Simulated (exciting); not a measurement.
The Cl K edge of atom 2 in TlClO3, space group R3m, with nearest neighbours 3 O at 1.51 Å (site symmetry 3m), was computed at 2 levels: exchange and screened direct term (singlet BSE) and independent particles. Common settings: exciting, all-electron LAPW+lo, LDA, 3×3×3 shifted k points, 33 conduction bands, |G+q| up to 3 bohr⁻¹, full RPA screening with nempty = 62, Lorentzian half width 0.45 eV.

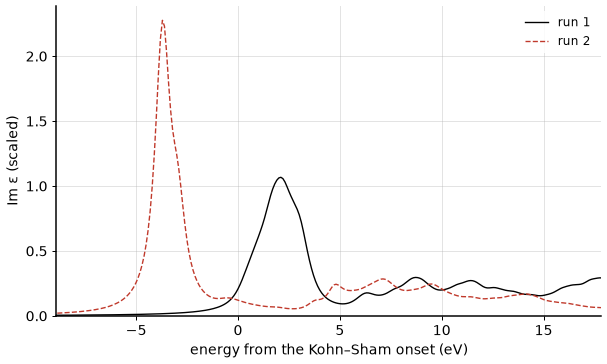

Energy from the Kohn–Sham onset, core level to the lowest empty state found on the meshes used; all runs on one relative scale.

Which run is which, and why?

Run 1: independent particles; highest local maximum in the window at 2.1 eV. Run 2: exchange and screened direct term (singlet BSE); highest local maximum in the window at -3.7 eV. The attractive direct term pulls weight down: the curves pass 0.34 at 0.4 and -4.7 eV in the order of the runs. Fine structure above the first lines is partly noise of the 27-point mesh.

Wall times in the study that this comes from, which may hold more runs than are used here (exciting, LDA, LAPW, TlClO3, 5 atoms, k-mesh 3×3×3), on shared hosts:

| run | empty bands | hardware | wall time |
| --- | --- | --- | --- |
| SCF | – | 2 MPI ranks of Arm Neoverse V1 | 6.8 min |
| core-level BSE | 33 | 2 MPI ranks of Arm Neoverse V1 | 32 min |
| independent-particle core spectrum, from stored matrix elements | 33 | 2 threads of Arm Neoverse V1 | 3 s |
| core-level BSE without the direct term, from stored matrix elements | 33 | 2 threads of Arm Neoverse V1 | 9 s |
| SCF (altered settings) | – | 2 MPI ranks of Arm Neoverse V1 | 6.9 min |

Each time is that of one step. Some steps read the files of earlier runs, which need not all be listed here.

[Hosts, paths, dates, database ids (printed as entryN), source tags and the programs' standing remarks are cut or masked in the printed files.]
